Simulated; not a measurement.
# The cluster Ag2Br (doublet): one molecule under many settings

Aim: run the cluster Ag2Br (doublet) under a spread of inputs, and see what each costs and gives.

Method: the settings change from run to run; program: unnamed code, Gaussian basis.

3 further runs of the same task are left out: 3 set aside as unsound or not needed. Runs told in other sessions of the task aren't counted.

### Step 1. The relaxed structure

An earlier r2SCAN-D4 in a triple-zeta def2 set relaxation fixed the geometry. Ag takes a core potential in def2 sets; no spin-orbit term is included.

3 atoms, charge 0, spin multiplicity 2.

Atoms are counted from 1 here; the program's logs count them from 0.

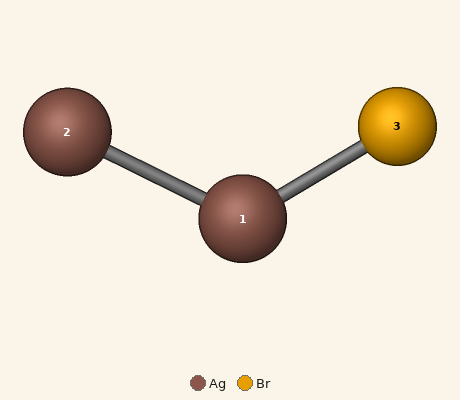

The geometry (silver brown, bromine amber); atoms are numbered from 1 in the order of the file.

Geometry (Å):

```xyz
3
Ag2Br
Ag    0.8037   -0.0714   -0.0111
Ag   -0.8176   -2.1179   -0.3273
Br    0.0139    2.1893    0.3384
```

### Step 2. wB97/def2-TZVPD

Set apart from the defaults: a grid of angular degree 11, a point charge of 1.00 e beside it.

Contents of in.yaml:

```yaml
crystal:
  periodic: [false, false, false]
  atoms:
    - {symbol: Ag, position_ang: [0.803710, -0.071391, -0.011075]}
    - {symbol: Ag, position_ang: [-0.817631, -2.117877, -0.327299]}
    - {symbol: Br, position_ang: [0.013921, 2.189278, 0.338384]}
basis:
  gaussian: {orbitals: def2-TZVPD, final_grid: {core_spheres: 5, valence_spheres: 4, degree: 11}, point_charges: [{charge: 1.00, position_ang: [5.414, -0.162, -0.371]}]}
magnetization: {spin_polarized: true, initial_magnetization: 1}
hamiltonian: {xc: {name: wB97}}
scf: {omitted_lower_state_checks: [starts]}
output: {forces: true}
```

On the command line:

```bash
$ dft run in.yaml --threads 4 --pin off --events-out ev --progress --plain --max-ram 3916MiB
```

Standard output (excerpt; [...] marks lines left out):

```text
Functional definition: wB97
  name "wB97"
  cite "Chai & Head-Gordon, J. Chem. Phys. 128, 084106 (2008) doi:10.1063/1.2834918"
  cite "Becke, J. Chem. Phys. 107, 8554 (1997) doi:10.1063/1.475007"
[...]
  # The coefficients of nought are those of the uniform gas.
[...]
      + integral(e_c_pw_opposite_spin*poly(b97_u_opposite, 1, cos1, cos2, cos3, cos4))
[...]
1126 factors; their error is unknown
291 factors; integrals over basis functions are off by at most 7.5e-5 eV
[...]
mean field -78051.83305041 eV, -2868.3519591698 hartree, gradient 5.2e-5 eV, S^2 0.757855; 0 other end points of the search recorded, 0 dependent functions left out
[...]
reference -78051.83304406 eV, -2868.3519589365 hartree; 37, 36 occupied and 100, 101 virtual orbitals, 1126 factors
Total energy: -78051.83304406 eV, -2868.3519589365 hartree
Atom 0 at     0.803710    -0.071391    -0.011075 Å, force    -0.000236     0.361698     0.070950 eV/Å
Atom 1 at    -0.817631    -2.117877    -0.327299 Å, force    -0.254896    -0.440240    -0.068084 eV/Å
Atom 2 at     0.013921     2.189278     0.338384 Å, force     0.274002    -0.012388    -0.015921 eV/Å
Dipole moment:    -0.524255    -1.562179    -0.218863 e Å
Checks for a lower state left out: starts
```

Wall time 2.9 s (4 threads of Arm Neoverse V2, shared host).

Largest force 0.513 eV/Å, dipole 7.98 D, ⟨S²⟩ 0.758.

### Step 3. CCSD/def2-SVP

Set apart from the defaults: atoms shaken by 0.15 Å, 4 DIIS vectors.

Contents of in.yaml:

```yaml
crystal:
  periodic: [false, false, false]
  atoms:
    - {symbol: Ag, position_ang: [0.744742, 0.029552, 0.054584]}
    - {symbol: Ag, position_ang: [-0.681336, -2.005564, -0.568124]}
    - {symbol: Br, position_ang: [0.107566, 2.293387, 0.174660]}
basis:
  gaussian: {orbitals: def2-SVP}
magnetization: {spin_polarized: true, initial_magnetization: 1}
hamiltonian: {xc: {name: HF}}
correlation: {method: ccsd, diis_vectors: 4}
```

Same command.

Standard output (excerpt; [...] marks lines left out):

```text
Functional definition: HF
  name "HF"
  cite "Fock, Z. Phys. 61, 126 (1930) doi:10.1007/BF01340294"
  parent pbe
[...]
960 factors; integrals over basis functions are off by at most 6.0e-4 eV
[...]
mean field -77942.07978788 eV, -2864.3186011654 hartree, gradient 3.8e-6 eV, S^2 0.757625; 4 other end points of the search recorded, 0 dependent functions left out
determinant -77942.07978788 eV, -2864.3186011654 hartree, with singles and doubles -77965.86048318 eV, -2865.1925255985 hartree
determinant -77939.52079843 eV, -2864.2245600378 hartree, with singles and doubles -77963.76865715 eV, -2865.1156524097 hartree
determinant -77938.95246366 eV, -2864.2036741202 hartree, with singles and doubles -77962.77101571 eV, -2865.0789897631 hartree
9 core orbitals not correlated: weight in the atoms' cores, before any rotation towards them, 1.000 or more for the frozen orbitals, at most 0.000 for the correlated occupied ones
reference -77942.07978788 eV, -2864.3186011654 hartree; 28, 27 occupied and 57, 58 virtual orbitals, 960 factors
second order -24.57762689 eV of doubles, -0.00000000 eV of singles
cycle   1  -23.79038749 eV  change   -9.7e-3 eV  update   4.9e-3
[...]
cycle  10  -23.79565939 eV  change    1.2e-5 eV  update   2.5e-5
Total energy: -77965.87544727 eV, -2865.1930755186 hartree
```

It took 40 s on 4 threads of Arm Neoverse V2, shared host; peak memory 1.2 GiB.

⟨S²⟩ 0.758, T1 0.019.

### Step 4. wB97M-V/def2-TZVPD

Options: charge +1, multiplicity 1.

Contents of in.yaml:

```yaml
crystal:
  periodic: [false, false, false]
  atoms:
    - {symbol: Ag, position_ang: [0.803710, -0.071391, -0.011075]}
    - {symbol: Ag, position_ang: [-0.817631, -2.117877, -0.327299]}
    - {symbol: Br, position_ang: [0.013921, 2.189278, 0.338384]}
basis:
  gaussian: {orbitals: def2-TZVPD}
total_charge: 1
hamiltonian: {xc: {name: wB97M-V}}
output: {forces: true}
```

The command is unchanged.

Standard output (excerpt; [...] marks lines left out):

```text
Functional definition: wB97M-V
  name "wB97M-V"
  cite "Mardirossian & Head-Gordon, J. Chem. Phys. 144, 214110 (2016) doi:10.1063/1.4952647"
  cite "Becke, J. Chem. Phys. 107, 8554 (1997) doi:10.1063/1.475007"
  cite "Vydrov & Van Voorhis, J. Chem. Phys. 133, 244103 (2010) doi:10.1063/1.3521275"
  # Of w^i u^j: cxij and so on, Table III.
[...]
  gx(w, u) = 1 - cx + cx01*u + cx10*w
  gss(w, u) = css00 + css04*u^4 + css10*w + css20*w^2 + css43*w^4*u^3
  gos(w, u) = cos00 + cos10*w + (cos20 + cos21*u)*w^2 + (cos60 + cos61*u)*w^6
[...]
      + integral(e_c_pw_mod_opposite_spin*gos(b97_w_opposite, b97_u_opposite)) + vv10(b, c)
1155 factors; their error is unknown
234 factors; integrals over basis functions are off by at most 5.6e-5 eV
[...]
mean field -78031.30681488 eV, -2867.5976339275 hartree, gradient 6.1e-5 eV, S^2 0.000000; 0 other end points of the search recorded, 0 dependent functions left out
[...]
reference -78031.30687985 eV, -2867.5976363149 hartree; 36, 36 occupied and 101, 101 virtual orbitals, 1155 factors
Total energy: -78031.30687985 eV, -2867.5976363149 hartree
Atom 0 at     0.803710    -0.071391    -0.011075 Å, force     1.054593     1.124714     0.173783 eV/Å
Atom 1 at    -0.817631    -2.117877    -0.327299 Å, force    -0.821235    -0.318451    -0.049177 eV/Å
Atom 2 at     0.013921     2.189278     0.338384 Å, force    -0.233358    -0.806263    -0.124606 eV/Å
Dipole moment:    -0.141961    -1.927133    -0.297856 e Å
```

Wall time 11 s (4 threads of Arm Neoverse V2, shared host).

Largest force 1.552 eV/Å.

### Step 5. The runs in one table

```
             level  charge  multiplicity               geometry  functions  energy (eV)   time
   wB97/def2-TZVPD       0             2  relaxed, point charge        137   -78051.833  2.9 s
     CCSD/def2-SVP       0             2                 shaken         94   -77965.875   40 s
wB97M-V/def2-TZVPD       1             1                relaxed        137   -78031.307   11 s
```

### Step 6. What came out

| quantity | value |
| --- | --- |
| runs | 3 |
| quickest | wB97/def2-TZVPD, 2.9 s |
| slowest | CCSD/def2-SVP, 40 s |

The runs differ in state or geometry as well as level, so their energies can't be set against each other. CCSD/def2-SVP took 14 times as long as wB97/def2-TZVPD. The jobs differ in tasks and options as well as level.
